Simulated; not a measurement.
# Run report: LaSb2Pd2, single-point calculation

- system: LaSb2Pd2 (P4/nmm, 10 atoms in the cell)
- method: DFT PBE, scalar-relativistic, plane waves, PAW, no spin polarisation

The structure derives from a Materials Project entry. Figures and captions count atoms from 1; the log counts them from 0 in places.

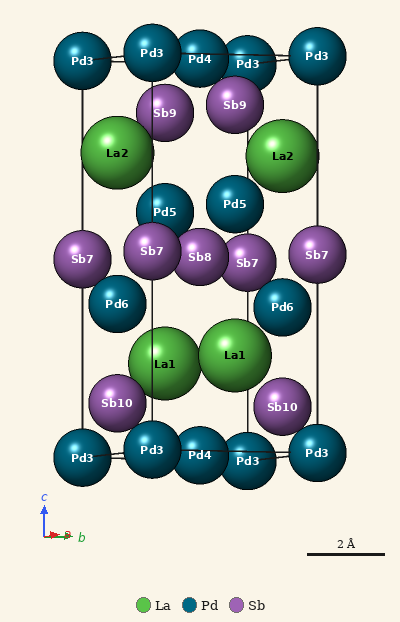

Figure 1. The structure as given in the input (spheres-only view of the cell of the calculation, seen at an oblique angle; atoms are numbered from 1 in the order of the input).

Input file:
```yaml
crystal:
  lattice:
    - [4.71229096, 0.0, 0.0]
    - [0.0, 4.71229096, 0.0]
    - [0.0, 0.0, 10.44200844]
  atoms:
    - { symbol: La, position: [0.0, 0.5, 0.24151674] }
    - { symbol: La, position: [0.5, 0.0, 0.75848326] }
    - { symbol: Pd, position: [0.0, 0.0, 0.0] }
    - { symbol: Pd, position: [0.5, 0.5, 0.0] }
    - { symbol: Pd, position: [0.0, 0.5, 0.62286418] }
    - { symbol: Pd, position: [0.5, 0.0, 0.37713582] }
    - { symbol: Sb, position: [0.0, 0.0, 0.5] }
    - { symbol: Sb, position: [0.5, 0.5, 0.5] }
    - { symbol: Sb, position: [0.0, 0.5, 0.87319999] }
    - { symbol: Sb, position: [0.5, 0.0, 0.12680001] }
basis:
  ecutwfc: 420
kpoints:
  mp_grid: { grid: [4, 4, 2] }
hamiltonian:
  xc: pbe
scf:
  occupations: { method: gaussian, width: 0.1 }
output:
  forces: true
  stress: true
  eigenvalues: true
```

Command:
```bash
dft run input.yaml --threads 8 --pin off --max-ram 14336MiB --backend cpu --events-out ev --progress --plain --runs-dir out
```

The program's output:
```
Engine: dft, aarch64-unknown-linux-gnu
Pseudopotentials: kind: paw
Pseudopotential: La, paw, valence charge 11, recommended cutoff 420 eV (normal), La.paw
Pseudopotential: Pd, paw, valence charge 18, recommended cutoff 420 eV (normal), Pd.paw
Pseudopotential: Sb, paw, valence charge 15, recommended cutoff 420 eV (normal), Sb.paw
Functional definition: PBE
  parameter kappa = 0.804
  parameter beta = 0.06672455060314922
  exchange = pbe_x(kappa = kappa, mu = beta*pi^2/3)
  correlation = pbe_c(beta = beta)
Crystal: 10 atoms, lattice volume = 231.872 Å³
Basis set: ecut = 420 eV, 4539 PW (Γ), exchange–correlation on 64×64×144 points (8 copies of the dense FFT grid, shifted against one another)
Bands: 93, of which v1, the nominal top of the filled ones, is band 77 counted from 1 (76 counted from 0)
Symmetry: 16 space group operations
Space group: P4/nmm (ITA 129), of the structure as read, at distance tolerance 6.1e-5 Å
k-points: 12 of 32
Non-local potential: La, projectors of the file, l = 0: 3, l = 1: 2, l = 2: 2, l = 3: 3
Non-local potential: Pd, projectors of the file, l = 0: 2, l = 1: 2, l = 2: 2, l = 3: 1
Non-local potential: Sb, projectors of the file, l = 0: 2, l = 1: 2, l = 2: 2, l = 3: 2
PAW form: soft (Blöchl's): semilocal exchange-correlation on the pseudo side does not see the compensation charge
PAW one-centre angular grid: La, 590 points (default); XC on 64 Gauss nodes
PAW one-centre angular grid: Pd, 590 points (default); XC on 64 Gauss nodes
PAW one-centre angular grid: Sb, 590 points (default); XC on 64 Gauss nodes
Initial density: superposition of atomic densities (neutral atoms: chi_scale 0, normalization atom), corrected by the library's trained network
Initial wavefunctions: pseudopotential atomic-orbital guess
Functional: x = pbe(κ = 0.804, μ = 0.2195149727645171), c = pbe(β = 0.06672455060314922)
SCF iter   1: F=—  HF=-66338.327283 eV  |F-HF|=—  |Δ(HF+E_count)|=         —  Δρ=3.54e-3  dr2=7.39e-2  ethr=1.77e-3  ⟨swp⟩=6.0  Hψ=4001  notcnv=0
preconditioner: auto → Kerker (q_TF=auto, 2.548 Å⁻¹)  [metal: Δε(μ)=0.063 eV  Ē_g=7.262 eV  σ=0.100 eV  W_gap=0.34  n_scr=56 (ndim 8)  ℏωp=21.5 eV  f_vac=0.000  D(μ)=5.92/eV (n_scr^D=38)]
SCF iter   2: F=—  HF=-66338.324615 eV  |F-HF|=—  |Δ(HF+E_count)|=   2.67e-3  Δρ=1.81e-3  dr2=2.09e-2  ethr=4.80e-5  ⟨swp⟩=2.2  Hψ=2194  notcnv=0  defer=1
SCF iter   3: F=—  HF=-66338.323550 eV  |F-HF|=—  |Δ(HF+E_count)|=   1.07e-3  Δρ=9.80e-4  dr2=1.00e-2  ethr=1.36e-5  ⟨swp⟩=2.0  Hψ=1422  notcnv=0  defer=1
SCF iter   4: F=—  HF=-66338.322663 eV  |F-HF|=—  |Δ(HF+E_count)|=   8.87e-4  Δρ=3.01e-4  dr2=3.93e-4  ethr=6.51e-6  ⟨swp⟩=2.0  Hψ=1376  notcnv=0  defer=1
SCF iter   5: F=—  HF=-66338.322652 eV  |F-HF|=—  |Δ(HF+E_count)|=   1.15e-5  Δρ=1.83e-4  dr2=2.62e-4  ethr=2.55e-7  ⟨swp⟩=2.1  Hψ=1666  notcnv=0  defer=1
SCF iter   6: F=—  HF=-66338.322638 eV  |F-HF|=—  |Δ(HF+E_count)|=   1.39e-5  Δρ=6.86e-5  dr2=2.42e-5  ethr=1.70e-7  ⟨swp⟩=2.0  Hψ=1319  notcnv=0  defer=1
SCF iter   7: F=—  HF=-66338.322814 eV  |F-HF|=—  |Δ(HF+E_count)|=   1.76e-4  Δρ=2.23e-5  dr2=3.57e-6  ethr=1.57e-8  ⟨swp⟩=2.1  Hψ=1664  notcnv=0  defer=1
SCF iter   8: F=—  HF=-66338.322814 eV  |F-HF|=—  |Δ(HF+E_count)|=   4.29e-7  Δρ=8.17e-6  dr2=3.32e-7  ethr=2.32e-9  ⟨swp⟩=2.0  Hψ=1691  notcnv=0  defer=1
SCF iter   9: F=-66338.322814 eV  HF=-66338.322814 eV  |F-HF|=1.66e-8  |Δ(HF+E_count)|=   1.44e-8  Δρ=2.85e-6  dr2=3.66e-8  ethr=6.49e-11  ⟨swp⟩=9.9  Hψ=4737  notcnv=0
SCF 1 converged in 9 iterations: F = -66338.322814 eV  dr2 = 3.66e-8
  greatest PAW one-centre occupation: 0.999 electrons in one spin orbital (limit 2), on the Pd atom at site 3 (counted from 0), in its partial waves of l = 0
SCF converged after 9 iterations
Free energy (F): -66338.322814 eV
Harris-Foulkes:  -66338.322814 eV  (|F-HF|=1.66e-8)
Internal energy: -66338.291024 eV  (E = F + TS)
E sigma→0 (E₀):  -66338.306919 eV
Entropy (-TS):   -0.031790 eV (-3.179 meV/atom)
Fermi energy:    14.321394 eV
--- Per-component energies (eV) ---
  E_band       = -1448.549578
  E_kinetic    = 3274.119043
  E_local      = -17303.123306  (includes V_loc(G=0)·N_el)
  E_nonlocal   = 2515.709072
  E_hartree    = 7519.605168
  E_xc         = -1510.937506
  E_vxc        = -1532.304380  (∫ρ·V_xc dr)
  E_paw        = -44146.692010  (= ΣΔE_a)
  E_vpaw       = -3442.148757  (= ΣTr[D̂ρ^β])
  E_aug_tail   = 0.000839  (compensation charges beyond the density's cutoff)
  E_ewald      = -16686.972323
  E_smearing   = -0.031790  (= −TS)
  E_closure    = -0.000000  (closes the sum)
  Σ components = -66338.322814   (vs F -66338.322814, Δ=0.00e0)
--- Forces (eV/Å), atoms counted from 1 ---
  atom   1  La     0.00000000     0.00000000     0.00566605
  atom   2  La     0.00000000     0.00000000    -0.00566605
  atom   3  Pd     0.00000000     0.00000000     0.00000000
  atom   4  Pd     0.00000000     0.00000000     0.00000000
  atom   5  Pd     0.00000000     0.00000000     0.07083235
  atom   6  Pd     0.00000000     0.00000000    -0.07083235
  atom   7  Sb     0.00000000     0.00000000     0.00000000
  atom   8  Sb     0.00000000     0.00000000     0.00000000
  atom   9  Sb     0.00000000     0.00000000    -0.01562625
  atom  10  Sb     0.00000000     0.00000000     0.01562625
  max |Σ_I F_I| component: 1.25e-16 eV/Å
--- Stress (GPa, compression-positive) ---
        0.228797       0.000000       0.000000
        0.000000       0.228797       0.000000
        0.000000       0.000000       1.279024
  P = ⅓ Tr σ = 0.5789 GPa (5.789 kbar)
--- Band table (eV; the first three rows and the last of 12) ---
  k-point 0: bands = ["-70.7386", "-70.7385", "-70.1502", "-70.1480", "-36.5139", "-36.5131", "-36.4765", "-36.4765", "-36.4760", "-36.4760", "-35.9109", "-35.9109", "-35.9093", "-35.9051", "-35.8880", "-35.8880", "-18.8882", "-18.8876", "-15.0956", "-15.0707", "-15.0236", "-14.9778", "-14.9778", "-14.9677", "-14.9554", "-14.9554", "-14.9520", "-14.9055", "-14.5788", "-14.5780", "-14.5708", "-14.5708", "-14.5687", "-14.5687", "-14.5674", "-14.5645", "-14.5580", "-14.5543", "-2.6730", "-2.6070", "-2.5321", "-2.5321", "-2.5301", "-2.5301", "2.5335", "3.9262", "4.5848", "5.7702", "8.8116", "8.8605", "8.8605", "9.1793", "9.5595", "9.6817", "9.9969", "9.9969", "10.5197", "10.6430", "10.6430", "10.6846", "10.9087", "10.9285", "10.9538", "10.9538", "11.4622", "11.9190", "12.2777", "12.4516", "12.4516", "12.4956", "12.5909", "12.6324", "12.6779", "12.6779", "14.1375", "14.6569", "14.8520", "14.8520", "14.9918", "15.4408", "15.5096", "15.5096", "15.6929", "15.7311", "15.7311", "15.7479", "15.7806", "15.8221", "15.8559", "15.9511", "15.9511", "16.0609", "16.0609"]
  k-point 1: bands = ["-70.7386", "-70.7385", "-70.1502", "-70.1480", "-36.5139", "-36.5131", "-36.4765", "-36.4765", "-36.4760", "-36.4760", "-35.9109", "-35.9109", "-35.9093", "-35.9051", "-35.8880", "-35.8880", "-18.8880", "-18.8878", "-15.0956", "-15.0707", "-15.0236", "-14.9778", "-14.9778", "-14.9677", "-14.9554", "-14.9554", "-14.9520", "-14.9056", "-14.5788", "-14.5780", "-14.5708", "-14.5708", "-14.5687", "-14.5687", "-14.5674", "-14.5645", "-14.5580", "-14.5543", "-2.6460", "-2.6351", "-2.5323", "-2.5323", "-2.5298", "-2.5298", "2.5761", "3.8094", "4.6551", "5.7707", "8.8506", "8.8506", "8.8686", "9.1480", "9.5256", "9.6649", "10.1001", "10.1001", "10.4318", "10.4318", "10.5273", "10.6711", "10.9346", "11.0538", "11.1443", "11.1443", "11.5099", "11.6158", "11.9190", "12.3824", "12.3824", "12.5509", "12.5509", "12.5776", "12.6325", "14.0122", "14.0203", "14.3835", "14.3880", "15.2062", "15.3081", "15.3081", "15.3680", "15.4665", "15.4665", "15.5852", "15.5852", "15.7705", "15.7797", "15.8223", "15.8714", "15.8990", "15.8990", "16.0520", "16.4138"]
  k-point 2: bands = ["-70.7386", "-70.7385", "-70.1499", "-70.1483", "-36.5137", "-36.5132", "-36.4766", "-36.4764", "-36.4762", "-36.4761", "-35.9087", "-35.9077", "-35.9076", "-35.9057", "-35.8915", "-35.8913", "-18.8862", "-18.8858", "-15.0772", "-15.0631", "-15.0298", "-14.9867", "-14.9760", "-14.9746", "-14.9602", "-14.9588", "-14.9451", "-14.9123", "-14.5787", "-14.5782", "-14.5719", "-14.5705", "-14.5703", "-14.5691", "-14.5662", "-14.5643", "-14.5575", "-14.5550", "-2.6484", "-2.6026", "-2.5984", "-2.5977", "-2.5249", "-2.5235", "2.9086", "4.1520", "4.6700", "5.1284", "9.0502", "9.0787", "9.2729", "9.4021", "9.7295", "9.7493", "9.9357", "9.9396", "10.2333", "10.4983", "10.6399", "10.7514", "10.7723", "10.8946", "10.9789", "11.0322", "11.3739", "11.5455", "11.6422", "11.8612", "11.8950", "12.2091", "12.4619", "12.6083", "13.0882", "13.5787", "13.6066", "14.1557", "14.3663", "15.0713", "15.1061", "15.3509", "15.3695", "15.4347", "15.4371", "15.6665", "15.7403", "15.7461", "15.7896", "15.8056", "15.8892", "15.8982", "15.9016", "15.9153", "15.9625"]
  k-point 11: bands = ["-70.7385", "-70.7385", "-70.1491", "-70.1491", "-36.5132", "-36.5132", "-36.4770", "-36.4770", "-36.4761", "-36.4761", "-35.9133", "-35.9133", "-35.9070", "-35.9070", "-35.8861", "-35.8861", "-18.8809", "-18.8809", "-15.0443", "-15.0443", "-15.0437", "-15.0437", "-14.9827", "-14.9827", "-14.9567", "-14.9567", "-14.9173", "-14.9173", "-14.5784", "-14.5784", "-14.5747", "-14.5747", "-14.5706", "-14.5706", "-14.5634", "-14.5634", "-14.5554", "-14.5554", "-2.6273", "-2.6273", "-2.6262", "-2.6262", "-2.5895", "-2.5895", "4.3668", "4.3668", "4.6381", "4.6381", "8.0784", "8.0784", "9.1790", "9.1790", "10.4046", "10.4046", "10.5111", "10.5111", "10.5290", "10.5290", "10.8110", "10.8110", "11.0634", "11.0634", "11.2929", "11.2929", "11.3145", "11.3145", "11.3344", "11.3344", "11.6012", "11.6012", "11.7459", "11.7459", "12.1622", "12.1622", "12.9011", "12.9011", "13.0171", "13.0171", "15.6881", "15.6881", "15.6902", "15.6902", "15.7224", "15.7224", "15.7806", "15.7806", "15.7933", "15.7933", "15.7995", "15.7995", "15.8381", "15.8381", "16.5169"]
```

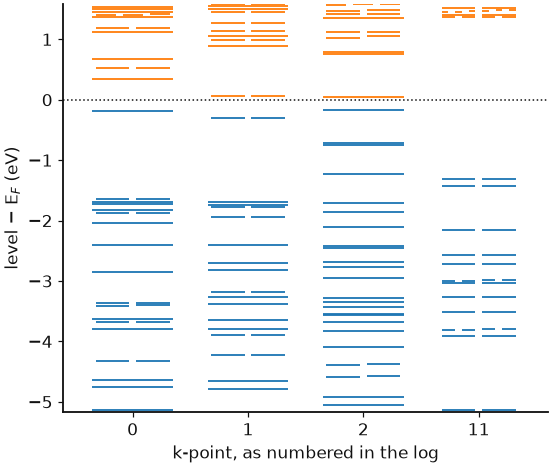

Figure 2. Kohn–Sham levels near the Fermi level (dotted) at the few k-points that the log prints; levels within 0.02 eV of each other stand side by side. The system is metallic on the full mesh.

Results in brief:

```csv
quantity,value
outcome,converged
space group (tolerance 0.01 Å),P4/nmm (129)
electrons treated,154
free energy,−66338.3228 eV
Fermi energy,14.321 eV
gap on the k-point mesh,none (metallic)
pressure,0.58 GPa
largest force (length of the vector),0.071 eV/Å
hardware,"8 threads of Arm Neoverse V1, 24 GiB of memory available, shared host"
wall time,2.7 s (CPU time 17 s)
peak memory,1.1 GiB
```
